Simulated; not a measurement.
# ThSO (P4/nmm): C_O, q = 0, part 2 of 2

How does the lattice of ThSO (P4/nmm) respond to C_O at charge 0, and which states lie at the filling edge? The model is a cell of 48 host atoms with 1 O taken out and 1 C put in.

Plane-wave PAW DFT, r2SCAN; relaxation and single points of a defect supercell.

So far. Step 2 (Geometry, r2SCAN): Among the atoms that came to bonding distance: S46–C47 1.85 Å (from 3.15).

## Step 3: Single point on the relaxed structure

Level of this step: plane-wave PAW DFT, r2SCAN; single point of a neutral defect supercell on the structure relaxed with r2SCAN.

The relaxed structure is kept and the sampling changed to a 2×2×2 shifted mesh. This run also reports how far each state near the gap is spread.

The sampling is now a 2×2×2 shifted mesh.

q0.point/input.yaml

```yaml
crystal:
  checkpoint: "../q0.relax_smeared.run"
  host: checkpoint
basis:
  ecutwfc: 500
  xc_grid: 2
hamiltonian:
  xc: r2scan
kpoints:
  mp_grid: { grid: [2, 2, 2], shift: [0.5, 0.5, 0.5] }
scf:
  occupations: { method: fermi_dirac, width: 0.01 }
  max_iter: 80
output:
  forces: true
  eigenvalues: true
  charged_corrections:
    epsilon: [7.75, 7.75, 7.21]
    static_epsilon: [26.59, 26.59, 20.78]
    defect_position: [0.5, 0.5, 0.5]
  eigenstates: { localisation: true }
  populations: true
  band_densities: [{ bands: [v1, v1] }, { bands: [c1, c1] }]
  write_density: true
  write_potential: true
  volumetric_format: npy
checkpoint:
  read: "../q0.relax_smeared.run"
  write: "../q0.point.run"
  compress: false
  write_wavefunctions: false
  write_every: 100000
```

Started as:

```console
dft run input.yaml --threads 4 --pin off --max-ram 7536MiB --backend cpu --events-out ev --progress --plain --runs-dir out
```

Numbers of over 12 decimals in the logs are rounded to 6 here.

What it wrote:

```text
[...]
crystal.checkpoint: the structure is that of <dir>, a `relax` run, at its step 17: its result, under r2scan at a charge of 0 e; 48 atoms read, 0 with a starting moment; crystal.structure_sha256 for this input is
Th: projections on atomic orbitals take those of the free atom [Xe 4f14 5d10] 5f0 6s2 6p6 6d2 7s2, of charge +0.00 (hamiltonian.pseudopotentials.projection_atoms); [...]
[...]
Crystal: 48 atoms, lattice volume = 856.856 Å³
Basis set: ecut = 500 eV, 21777 PW (Γ), exchange–correlation on 120×120×200 points (8 copies of the dense FFT grid, shifted against one another)
Bands: 239, of which v1, the nominal top of the filled ones, is band 191 counted from 1 (190 counted from 0)
Symmetry: 1 space group operations
[...]
k-points: 4 of 8 (time reversal used)
[...]
Stability of the state it starts from, as read at its close in the unpolarized treatment: not read negative (Ritz values of 1 − χ₀K, real part plus size of imaginary part, from 0.95 to 1.8, by its mixing steps under no symmetry)
[...]
SCF iter   8: F=-235299.657022 eV  HF=-235299.657022 eV  |F-HF|=2.27e-8  |Δ(HF+E_count)|=   8.96e-9  Δρ=2.28e-6  dr2=3.92e-8  dr2_τ=6.13e-9  ethr=2.62e-11  ⟨swp⟩=22.0  Hψ=8325  notcnv=0
SCF 1 converged in 8 iterations: F = -235299.657022 eV  dr2 = 3.92e-8
[...]
SCF converged after 8 iterations
Free energy (F): -235299.657022 eV
[...]
Internal energy: -235299.657022 eV  (E = F + TS)
E sigma→0 (E₀):  -235299.657022 eV
Fermi energy:    13.432197 eV
[...]
--- Forces (eV/Å), atoms counted from 1 ---
  atom   1  Th     0.06717810    -0.00093298    -0.00597526
  atom   2  Th     0.03275019    -0.00944814     0.04481682
  [... 9 atoms left out ...]
  atom  12  O     -0.05261182     0.00977503     0.01160731
  atom  13  Th     0.07704380     0.00088028     0.11478355
  [... 10 atoms left out ...]
  atom  24  O     -0.05276754    -0.00976752     0.01172887
  [... 7 atoms left out ...]
  atom  32  Th    -0.01171855     0.10930446    -0.00744183
  [... 3 atoms left out ...]
  atom  36  O      0.04910263     0.01449632     0.09074374
  atom  37  Th     0.11196477     0.00124315    -0.00715066
  [... 6 atoms left out ...]
  atom  44  Th    -0.01103949    -0.10942380    -0.00703047
  [... 1 atom left out ...]
  atom  46  S      0.09032183    -0.00042579     0.06928203
  atom  47  C     -0.14176341    -0.00058261    -0.24676661
  atom  48  O      0.04999244    -0.01482436     0.09181185
  max |Σ_I F_I| component: 1.52e-3 eV/Å
--- Band table (eV) ---
[...]
[... further k-points left out ...]
--- Löwdin populations: 48 sites ---
  site symbol       q [e]
     0     Th     11.0712
     1     Th     11.0639
  [... 9 atoms left out ...]
    11      O      6.5234
    12     Th     11.0812
  [... 10 atoms left out ...]
    23      O      6.5234
  [... 7 atoms left out ...]
    31     Th     11.2260
  [... 3 atoms left out ...]
    35      O      6.5144
    36     Th     11.1467
  [... 6 atoms left out ...]
    43     Th     11.2261
  [... 1 atom left out ...]
    45      S      5.9077
    46      C      4.5452
    47      O      6.5144
  spilling = 0.002919 (of n_electrons = 382.000000)
--- Band densities, each state counted as filled ---
  window                                       electrons  max residual (eV)  cut levels
  bands: [v1, v1]                               2.000000             2.6e-9           0
  bands: [c1, c1]                               2.000000             2.0e-4           0
```

Run time: 2 min. Hardware: 4 threads of Arm Neoverse V1, shared host; peak memory 5.1 GiB; 7.7 min of CPU time.

Under r2SCAN at a 2×2×2 shifted mesh the largest force component on this structure is 0.25 eV/Å, so it isn't at rest in these settings.

States next to the filling edge at the first k-point, on the run's own zero (eigenstates.tsv). The participation number counts the atoms that a state is spread over, of 48; bands count from 0.

```tsv
spin	band	energy (eV)	occupation	participation	largest share on	share
both	185	11.404	2.00	17.5	S21	0.12
both	186	11.492	2.00	17.0	S22	0.17
both	187	11.612	2.00	21.6	S27	0.09
both	188	11.671	2.00	21.2	S15	0.10
both	189	12.242	2.00	4.5	C47	0.44
both	190	12.648	2.00	5.3	C47	0.40
both	191	14.214	0.00	28.8	Th26	0.06
both	192	14.558	0.00	32.7	Th7	0.05
both	193	14.731	0.00	19.0	S46	0.12
both	194	15.001	0.00	28.8	Th13	0.07
both	195	15.188	0.00	24.1	Th13	0.08
```

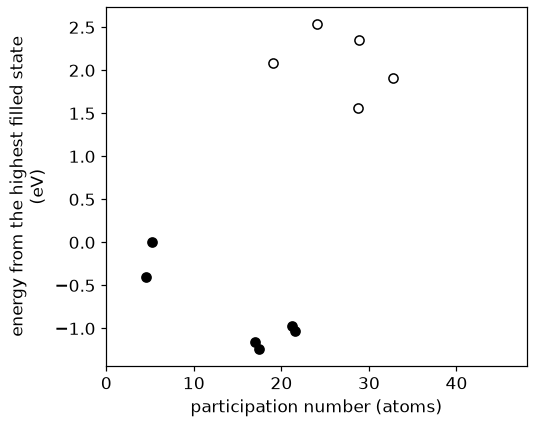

States next to the filling edge at the first k-point: energy against spread. Filled marks are occupied, open marks empty.

Under r2SCAN at the first k-point of a 2×2×2 shifted mesh, the highest filled state is spread over 5 of 48 atoms, and the lowest empty one, 1.57 eV above it, is spread over 29 of 48 atoms.

Löwdin populations of the atoms near the centre, and their excess over far atoms of the same element, which can also hold differences between inequivalent host sites (the log counts sites from 0):

```tsv
atom	distance from the centre (Å)	electrons	excess
C47	0.73	4.545	-
Th13	2.39	11.081	0.029
Th37	2.42	11.147	0.095
Th32	2.56	11.226	0.174
Th44	2.56	11.226	0.174
S46	2.58	5.908	-0.441
O12	2.76	6.523	0.001
O24	2.76	6.523	0.001
```

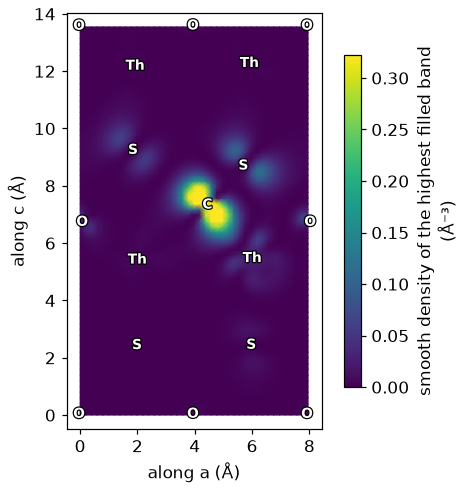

Smooth density of the highest filled band in the ac plane at fractional y = 0.500, through the centre, with atoms of Th and S and O and C within 0.45 Å of it.

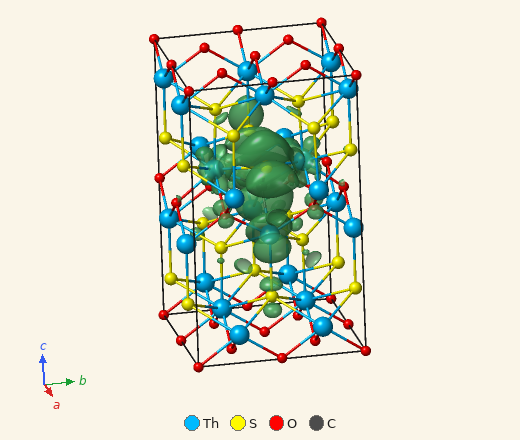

Surface of smooth density of the highest filled band = 0.0078 Å⁻³, which holds about 70 % of the integral of its size.

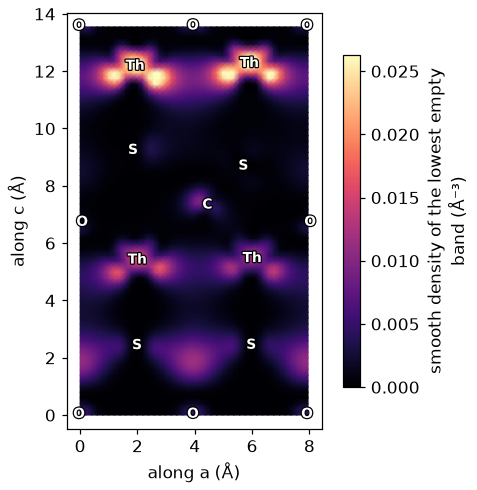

Smooth density of the lowest empty band in the ac plane at fractional y = 0.500, through the centre, with atoms of Th and S and O and C within 0.45 Å of it.

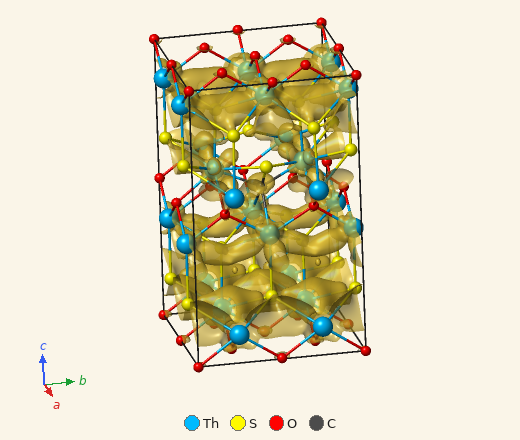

Surface of smooth density of the lowest empty band = 0.0033 Å⁻³, which holds about 70 % of the integral of its size.

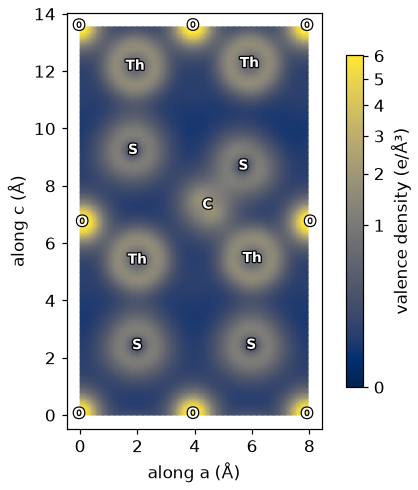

Valence density in the ac plane at fractional y = 0.500, through the centre, with atoms of Th and S and O and C within 0.45 Å of it. It is the smooth field of the valence electrons, not physical close to the nuclei. The colour scale is stretched toward low values.

From the caveats of place-levels on the r2SCAN run of this state at a 2×2×2 shifted mesh, each cut to its opening words:

- charge 0: its alignment with the host at atomic sites is doubtful: the mean over the far sites moves by +0.1184 eV from their farther parts to their nearer, more than [...]
- charge 0: the far atoms show a dipole or second moment of the defect's charge, for which the correction takes or leaves out 0.416 eV: further moments aren't read, and [...]
- charge 0: its displacements don't fall off away from the defect: farther atoms stand 0.093 Å off the host's places

## Step 4: Outcome

- charge: 0
- total moment: none, the run has no spin polarisation
- energy gained in the first finished relaxation of this state as set up: 1.56 eV, from the randomly displaced start
- largest displacement from the ideal sites: 0.72 Å
- neighbours of C47: S 1.85, Th 2.35, Th 2.35, Th 2.44, O 2.76, O 2.76 Å
- move of C47 off its site: 0.72 Å
- highest filled state at the first k-point: spread over 5 of 48 atoms
- lowest empty state at the first k-point: 1.57 eV above it, spread over 29 of 48 atoms

**Reading.** At charge 0 the cell relaxes by 1.56 eV from its start (a figure that depends in part on that start) in its first finished relaxation; after the last one (r2SCAN) atoms stand up to 0.72 Å from the ideal sites; at the first k-point the highest filled state is spread over 5 of 48 atoms and the lowest empty one lies 1.57 eV above it. place-levels (r2SCAN) holds charge 0 at 0 μB (lowest) and 2 μB (0.16 eV over the lowest), and puts (0/−1) at 0.77 eV above the valence top, with a gap of 1.51 eV. The energy fell by 1.556 eV from the randomly displaced start; against the sites as typed, C47 ends farthest off, by 0.72 Å, once the mean shift is taken out. C47 ends 0.73 Å from where it was put, so the defect's name tells the start alone. Fixed occupations did not converge here, and a width of 0.01 eV did. Keep in mind: the images are only 8.0 Å apart; r2SCAN makes the gap too small and tends to spread out bound carriers; spin–orbit coupling, which can matter with heavy atoms, is left out; force components of up to 0.25 eV/Å remain in a run at the final settings.

[Logs are printed without paths, hosts, clocks, repeated set-up lines and the standing remarks that a program may print on its own settings, such as how far it seeks lower states.]

[Hosts, paths, dates, database ids (printed as entryN), source tags and the programs' standing remarks are cut or masked in the printed files.]

[A defect's name tells the site on which it was built; relaxed atoms can leave that site.]

[For some hosts the program warned that the k-mesh of the response run may be too coarse for force constants and the static dielectric constant; such warnings are not shown here.]
